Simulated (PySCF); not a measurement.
# C₂H₅ClO₂S: NMR shifts, electronic excitations and K edges in gas and solvents, part 2 of 2

PySCF 2.14.0. Atoms count from 0.

## (6) Ultraviolet spectrum: B3LYP/def2-SVPD

Job settings and geometry (Å):

```
{"job": {"kind": "uv", "xc": "B3LYP", "basis": "def2-SVPD", "dynamic": true, "nstates": 6, "ntriplets": 0}, "charge": 0, "multiplicity": 1}
C     -1.275542     0.295264    -0.386295
C     -0.278775    -0.349989     0.546294
S      1.411813    -0.269671    -0.041352
O      1.460418    -0.686422    -1.426457
O      2.295439    -0.829416     0.956928
Cl     1.705835     1.815238    -0.009186
H     -2.285633     0.192083     0.035413
H     -1.255349    -0.184149    -1.374432
H     -1.061990     1.366186    -0.510335
H     -0.426773    -1.438625     0.645230
H     -0.251486     0.087387     1.554541
```

Level: TDDFT B3LYP/def2-SVPD, vertical, gas phase, core orbitals frozen in the response.

Standard output:

```text
coarse grid: 10696 points
cycle   1  E = -1087.2261837238  dE =  1.278e+00  |g| = 1.152e+00  |ddm| = 4.372e+00
cycle   2  E = -1086.2121209088  dE =  1.014e+00  |g| = 2.554e+00  |ddm| = 3.621e+00
cycle   3  E = -1087.4741515104  dE = -1.262e+00  |g| = 2.307e-01  |ddm| = 2.671e+00
cycle   4  E = -1087.4858842285  dE = -1.173e-02  |g| = 1.151e-01  |ddm| = 4.752e-01
cycle   5  E = -1087.4891700816  dE = -3.286e-03  |g| = 2.771e-02  |ddm| = 1.649e-01
cycle   6  E = -1087.4893400300  dE = -1.699e-04  |g| = 1.047e-02  |ddm| = 4.291e-02
cycle   7  E = -1087.4893603012  dE = -2.027e-05  |g| = 4.066e-03  |ddm| = 1.218e-02
cycle   8  E = -1087.4893637490  dE = -3.448e-06  |g| = 9.372e-04  |ddm| = 4.904e-03
final grid: 95184 points
cycle   9  E = -1087.6203779844  dE = -2.316e-05  |g| = 5.373e-03  |ddm| = 5.311e-02
cycle  10  E = -1087.6203703052  dE =  7.679e-06  |g| = 7.633e-03  |ddm| = 1.621e-02
cycle  11  E = -1087.6203852760  dE = -1.497e-05  |g| = 1.002e-03  |ddm| = 9.695e-03
cycle  12  E = -1087.6203854701  dE = -1.942e-07  |g| = 2.751e-04  |ddm| = 1.217e-03
cycle  13  E = -1087.6203854830  dE = -1.286e-08  |g| = 1.261e-04  |ddm| = 3.941e-04
cycle  14  E = -1087.6203854863  dE = -3.266e-09  |g| = 4.158e-05  |ddm| = 1.541e-04
cycle  15  E = -1087.6203854866  dE = -2.847e-10  |g| = 1.461e-05  |ddm| = 4.638e-05
converged SCF energy = -1087.6203854866

Static polarisability (au): isotropic 68.737, principal 60.574 69.582 76.056

Singlet excitations
state   eV       nm        f      main configurations
  1   5.3136    233.3   0.00356   H->L 0.97
  2   5.8347    212.5   0.00463   H-2->L 0.78, H-1->L 0.19
  3   5.9932    206.9   0.01978   H-3->L 0.56, H-1->L 0.25, H-2->L 0.12
  4   6.0547    204.8   0.04290   H-1->L 0.39, H-3->L 0.38, H-2->L 0.10
  5   6.9044    179.6   0.00979   H-5->L 0.84, H-4->L 0.10
  6   7.2376    171.3   0.15806   H-4->L 0.67, H-1->L 0.11
```

Run time: 22 s. Hardware: 1 thread of Arm Neoverse V2, shared host; peak memory 0.83 GiB.

Frontier orbitals and where they lie:

| orbital | eV | atoms |
| --- | --- | --- |
| HOMO−3 | -9.66 | O3 42 %, O4 34 %, Cl5 8 % |
| HOMO−2 | -9.52 | Cl5 76 %, C1 7 %, S2 7 % |
| HOMO−1 | -9.30 | Cl5 27 %, O4 25 %, O3 21 % |
| HOMO | -8.93 | Cl5 54 %, O4 22 %, O3 22 % |
| LUMO | -2.33 | Cl5 41 %, S2 28 %, O3 12 % |
| LUMO+1 | -0.11 | S2 24 %, C0 13 %, C1 12 % |
| LUMO+2 | 0.45 | S2 27 %, H6 13 %, H9 10 % |

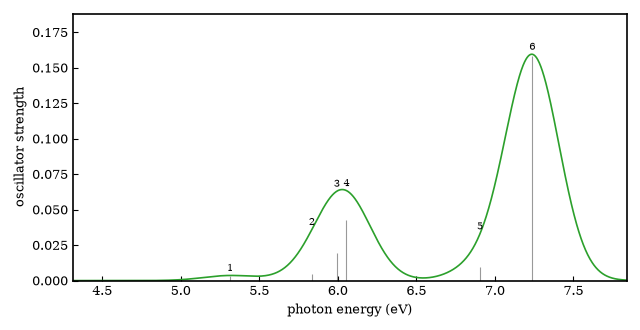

Absorption spectrum from the 6 singlet states computed; above the last one it falls off for lack of states. Lines are broadened to a width of 0.40 eV (Gaussian).

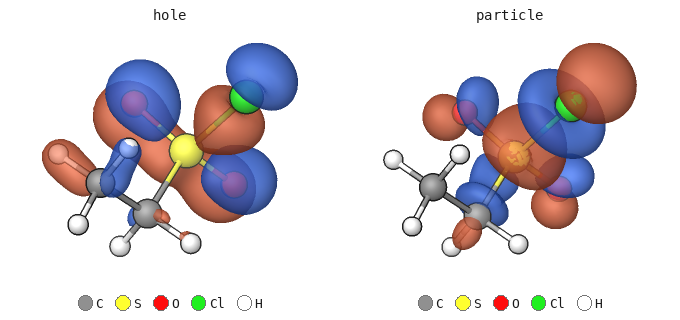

Leading natural transition orbitals of singlet state 6: the electron leaves the hole (left) for the particle orbital (right).

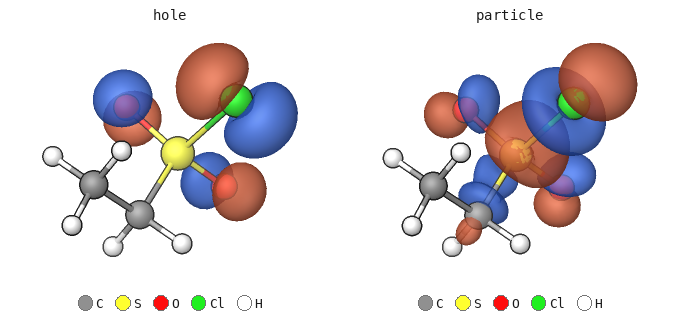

Leading natural transition orbitals of singlet state 1: the electron leaves the hole (left) for the particle orbital (right).

Further results of this job:

| property | computed |
| --- | --- |
| dipole moment (D) | 4.29 |
| polarisability (Å³) | 10.19 |
| HOMO–LUMO gap (eV) | 6.59 |
| −ε(HOMO) (eV) | 8.93 |
| C6 with itself (au) | 2013 |

Orbitals, density, ELF and potential are computed afterwards from the orbital file.

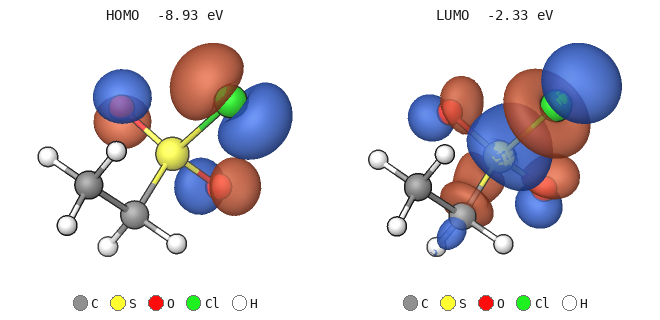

Frontier orbitals at B3LYP/def2-SVPD; each surface holds 70 % of the orbital's density, blue and red mark the sign.

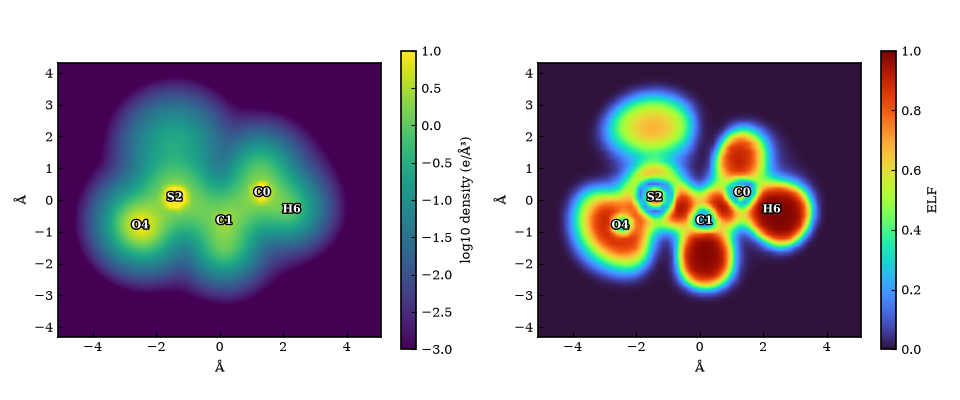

Density (left) and ELF (right) in a plane through or near 5 of the atoms.

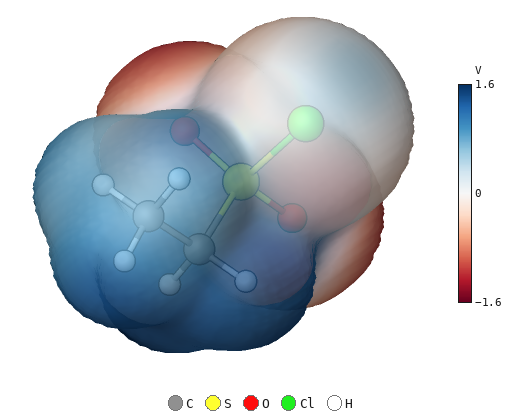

The potential that a unit positive charge feels on the 0.002 e/bohr³ surface, from -1.22 V near O4 to 1.60 V near H9.

## (7) Ultraviolet spectrum: B3LYP/def2-SVPD in chloroform

Same as in step 6 but for these lines:

```diff
@@ -1,2 +1,2 @@
-{"job": {"kind": "uv", "xc": "B3LYP", "basis": "def2-SVPD", "dynamic": true, "nstates": 6, "ntriplets": 0}, "charge": 0, "multiplicity": 1}
+{"job": {"kind": "uv", "xc": "B3LYP", "basis": "def2-SVPD", "solvent": "chloroform", "nstates": 6, "ntriplets": 0}, "charge": 0, "multiplicity": 1}
 C     -1.275542     0.295264    -0.386295
```

With the program's defaults for keys left out, this is: TDDFT B3LYP/def2-SVPD, vertical, IEF-PCM chloroform (non-equilibrium linear response), core orbitals frozen in the response.

Standard output:

```text
coarse grid: 10696 points
cycle   1  E = -1087.2445539439  dE =  1.260e+00  |g| = 1.137e+00  |ddm| = 4.371e+00
cycle   2  E = -1086.4047234400  dE =  8.398e-01  |g| = 2.368e+00  |ddm| = 3.421e+00
cycle   3  E = -1087.4882042229  dE = -1.083e+00  |g| = 1.892e-01  |ddm| = 2.441e+00
cycle   4  E = -1087.4958623432  dE = -7.658e-03  |g| = 9.125e-02  |ddm| = 3.841e-01
cycle   5  E = -1087.4978960567  dE = -2.034e-03  |g| = 1.740e-02  |ddm| = 1.263e-01
cycle   6  E = -1087.4979662904  dE = -7.023e-05  |g| = 5.909e-03  |ddm| = 2.946e-02
cycle   7  E = -1087.4979722247  dE = -5.934e-06  |g| = 2.776e-03  |ddm| = 7.299e-03
final grid: 95184 points
cycle   8  E = -1087.6289476884  dE = -1.769e-05  |g| = 8.114e-03  |ddm| = 5.243e-02
cycle   9  E = -1087.6289094998  dE =  3.819e-05  |g| = 1.606e-02  |ddm| = 2.222e-02
cycle  10  E = -1087.6289608932  dE = -5.139e-05  |g| = 1.982e-03  |ddm| = 1.442e-02
cycle  11  E = -1087.6289617682  dE = -8.750e-07  |g| = 2.323e-04  |ddm| = 2.263e-03
cycle  12  E = -1087.6289617762  dE = -8.073e-09  |g| = 1.481e-04  |ddm| = 4.125e-04
cycle  13  E = -1087.6289617805  dE = -4.225e-09  |g| = 3.822e-05  |ddm| = 1.722e-04
cycle  14  E = -1087.6289617808  dE = -2.940e-10  |g| = 6.683e-06  |ddm| = 4.613e-05
converged SCF energy = -1087.6289617808

Static polarisability (au): isotropic 85.551, principal 75.948 84.829 95.877

Singlet excitations
state   eV       nm        f      main configurations
  1   5.3795    230.5   0.00461   H->L 0.97
  2   5.8288    212.7   0.00500   H-2->L 0.92
  3   5.9845    207.2   0.08507   H-1->L 0.76
  4   6.0889    203.6   0.01362   H-3->L 0.90
  5   6.9673    178.0   0.01875   H-4->L 0.51, H-5->L 0.23, H-6->L 0.21
  6   7.1368    173.7   0.06376   H-6->L 0.44, H-4->L 0.40, H-5->L 0.09
```

Run time: 15 s. Hardware: 1 thread of Arm Neoverse V2, shared host; peak memory 0.86 GiB.

In short: HOMO -8.98 eV, LUMO -2.31 eV; lowest singlet 5.38 eV.

## (8) Core excitations: BHandHLYP/def2-SVPD+aug-pcX-1+pcseg-1

Same as in step 7 but for these lines:

```diff
@@ -1,2 +1,2 @@
-{"job": {"kind": "uv", "xc": "B3LYP", "basis": "def2-SVPD", "solvent": "chloroform", "nstates": 6, "ntriplets": 0}, "charge": 0, "multiplicity": 1}
+{"job": {"kind": "xas", "xc": "BHandHLYP", "basis": {"default": "aug-pcX-1", "H": "pcseg-1", "Cl": "def2-SVPD", "S": "def2-SVPD"}}, "charge": 0, "multiplicity": 1}
 C     -1.275542     0.295264    -0.386295
```

Method: core-valence-separated TDA BHandHLYP/aug-pcX-1 H:pcseg-1 Cl:def2-SVPD S:def2-SVPD, K edges, non-relativistic, gas phase.

Standard output:

```text
coarse grid: 10696 points
cycle   1  E = -1087.2760494304  dE =  1.386e+00  |g| = 1.067e+00  |ddm| = 3.885e+00
cycle   2  E = -1087.0154087299  dE =  2.606e-01  |g| = 1.634e+00  |ddm| = 2.280e+00
cycle   3  E = -1087.4945113391  dE = -4.791e-01  |g| = 9.181e-02  |ddm| = 1.406e+00
cycle   4  E = -1087.4960195616  dE = -1.508e-03  |g| = 5.159e-02  |ddm| = 1.812e-01
cycle   5  E = -1087.4966927617  dE = -6.732e-04  |g| = 7.077e-03  |ddm| = 7.054e-02
cycle   6  E = -1087.4967040859  dE = -1.132e-05  |g| = 2.543e-03  |ddm| = 1.115e-02
cycle   7  E = -1087.4967054580  dE = -1.372e-06  |g| = 1.338e-03  |ddm| = 3.796e-03
final grid: 95184 points
cycle   8  E = -1087.5794333782  dE = -5.735e-05  |g| = 3.701e-03  |ddm| = 3.200e-02
cycle   9  E = -1087.5794321337  dE =  1.244e-06  |g| = 4.381e-03  |ddm| = 7.637e-03
cycle  10  E = -1087.5794358366  dE = -3.703e-06  |g| = 8.198e-04  |ddm| = 4.116e-03
cycle  11  E = -1087.5794359416  dE = -1.049e-07  |g| = 2.909e-04  |ddm| = 8.892e-04
cycle  12  E = -1087.5794359608  dE = -1.926e-08  |g| = 3.473e-05  |ddm| = 3.434e-04
cycle  13  E = -1087.5794359612  dE = -3.502e-10  |g| = 1.406e-05  |ddm| = 5.949e-05
converged SCF energy = -1087.5794359612

C K edge
   eV          f      from atoms
  284.923   0.04141   C1
  285.313   0.00025   C0
  285.927   0.01030   C0
  286.715   0.02783   C0
  286.879   0.02653   C0
  286.973   0.02533   C1
  287.043   0.00795   C0
  287.327   0.01895   C1
  287.753   0.03068   C1
  287.894   0.00966   C0
  288.160   0.00307   C0
  288.250   0.02692   C0

O K edge
   eV          f      from atoms
  530.563   0.02778   O3
  530.609   0.02887   O4
  532.729   0.03706   O3
  532.742   0.02718   O4
  534.032   0.02508   O3
  534.152   0.02830   O4
  534.648   0.00539   O4
  534.829   0.00863   O3
  535.109   0.00604   O4
  535.228   0.00495   O3
  535.460   0.00276   O4
  535.581   0.00139   O3
```

Wall time 11 s (1 thread of Arm Neoverse V2, shared host); peak memory 0.91 GiB.

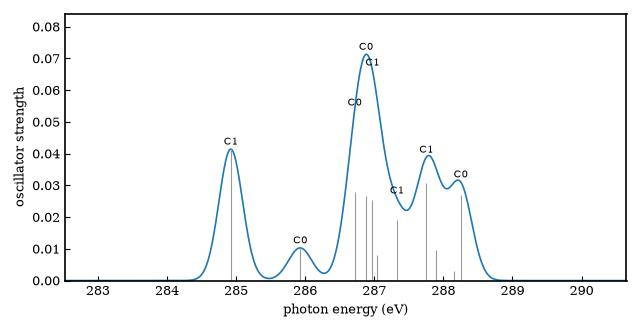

The C K edge. Lines are broadened to a width of 0.40 eV (Gaussian).

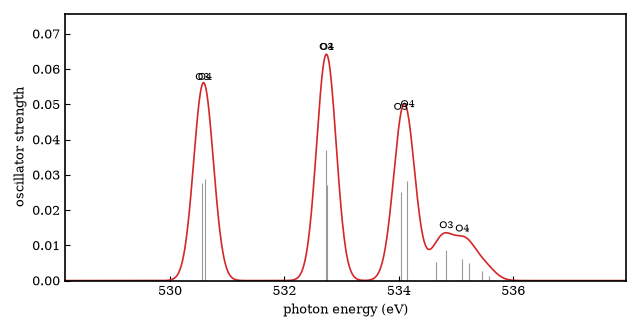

The O K edge. Lines are broadened to a width of 0.40 eV (Gaussian).

## (9) Run by run: NMR shifts

Shifts (ppm), means over like atoms, with basis size and wall time:

| run | C1 | C0 | H9 | H6 | S2 | O3 | functions | time |
| --- | --- | --- | --- | --- | --- | --- | --- | --- |
| PBE0/pcSseg-1 in chloroform | 68.6 | 11.1 | 3.47 | 1.59 | 383 | 328.3 | 141 | 11 s |
| WP04/pcSseg-1 in chloroform | 72.3 | 13.8 | 3.59 | 1.68 | 385 | 325.5 | 141 | 9.3 s |
| wB97X-D/pcSseg-1 in chloroform | 69.1 | 11.4 | 3.44 | 1.60 | 387 | 321.9 | 141 | 12 s |
| measured | 60.2 | 9.1 | – | – | – | – | – | – |

Measured: solution, not stated per compound (mostly CDCl3 or CCl4); Pretsch, Buehlmann, Badertscher, Structure Determination of Organic Compounds, 4th ed. (2009).

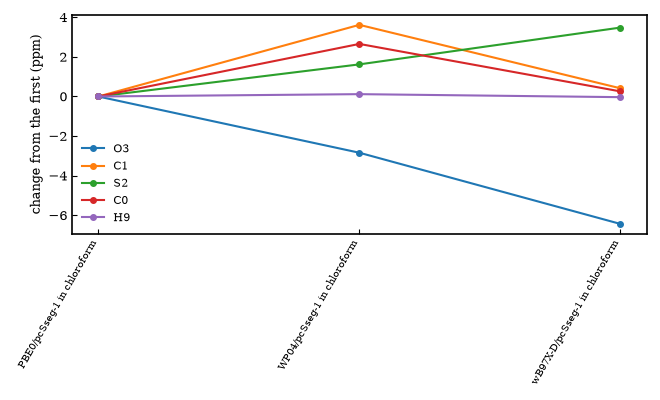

How five of the tabulated atoms move from run to run.

## (10) Run by run: electronic excitations

Excitations and ground-state properties, with basis size and wall time:

| run | lowest singlet (eV) | brightest (eV) | f | gap (eV) | α (Å³) | μ (D) | functions | time |
| --- | --- | --- | --- | --- | --- | --- | --- | --- |
| B3LYP/def2-SVPD | 5.31 | 7.24 | 0.158 | 6.59 | 10.19 | 4.29 | 180 | 22 s |
| B3LYP/def2-SVPD in chloroform | 5.38 | 5.98 | 0.085 | 6.67 | 12.68 | 5.20 | 180 | 15 s |

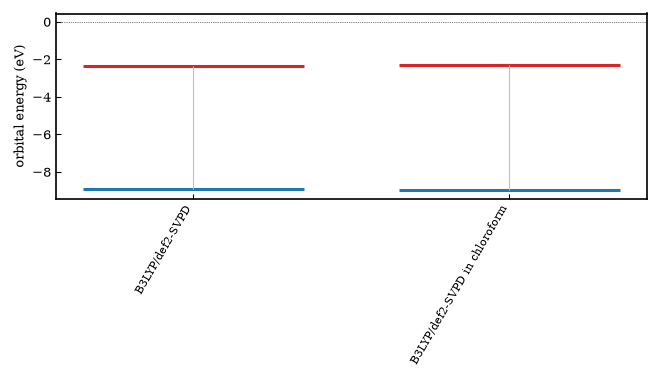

HOMO (blue) and LUMO (red) run by run.

## (11) Results

What follows sums up all 2 parts.

| quantity | value |
| --- | --- |
| point group | C1 |
| rotational constants (main isotopes) | 2.71, 2.30, 1.71 GHz |
| 13C shifts against TMS (PBE0/pcSseg-1, chloroform) | 68.6, 11.1 ppm |
| 1H shifts against TMS (PBE0/pcSseg-1, chloroform, means over atoms taken as alike) | 3.47, 1.59 ppm |
| 33S shifts against CS2 (PBE0/pcSseg-1, chloroform) | 383 ppm |
| 17O shifts against H2O (PBE0/pcSseg-1, chloroform, means over atoms taken as alike) | 328.3 ppm |
| shieldings of Cl (PBE0/pcSseg-1, chloroform) | Cl5 337.3 ppm |
| measured, and computed on the same scale | C1 δ 60.2, 68.6; C0 δ 9.1, 11.1 ppm |
| lowest singlet (B3LYP/def2-SVPD) | 5.31 eV (233 nm), f = 0.004 |
| brightest single state of those computed | state 6, 7.24 eV, f = 0.158 |
| surface potential, least and greatest | -1.22 V and 1.60 V |
| C K edge | first line 284.92 eV, strongest 284.92 eV (f = 0.041) |
| O K edge | first line 530.56 eV, strongest 532.73 eV (f = 0.037) |
| range of the shift of O3 | 321.9 to 328.3 ppm |
| range of the lowest singlet | 5.31 to 5.38 eV |

What this shows: Over 8 steps the energy fell by 0.231 eV; of the close pairs, S2–Cl5 changed most, 2.049 to 2.106 Å. 2 measured 13C shifts can be compared: mean absolute error 5.2 ppm, mean signed error +5.2 ppm. Vibration and temperature are missing from the calculation, and it holds one conformer, so part of the miss against the measured shifts is not the functional's. The first singlet state (HOMO→LUMO 0.97) lies at 5.31 eV and is weak; of the 6 states computed, the strongest absorption comes from state 6 at 7.24 eV (the last computed, so partners may be missing). At B3LYP/def2-SVPD, counted by nearest atom on the grid, the HOMO lies on Cl5 54 %; O3, O4 about 22 % each, the LUMO on Cl5 39 %; S2 30 %. At the C edge the strongest single line lifts a 1s electron of C1 into several orbitals, led by LUMO (weight 0.69), and it is the first line. Absolute edge energies from this method are off by several eV; spacings are better. Among the atoms with a shift in every run: In ppm, O3 (with its like atoms) moves most: its shift spreads over 6.4 ppm, from 321.9 (wB97X-D/pcSseg-1 in chloroform) to 328.3 (PBE0/pcSseg-1 in chloroform). The lowest singlet runs from 5.31 eV (B3LYP/def2-SVPD) to 5.38 eV (B3LYP/def2-SVPD in chloroform), while the orbital gap spans 6.59 to 6.67 eV. The lowest state need not be the same one in every run.
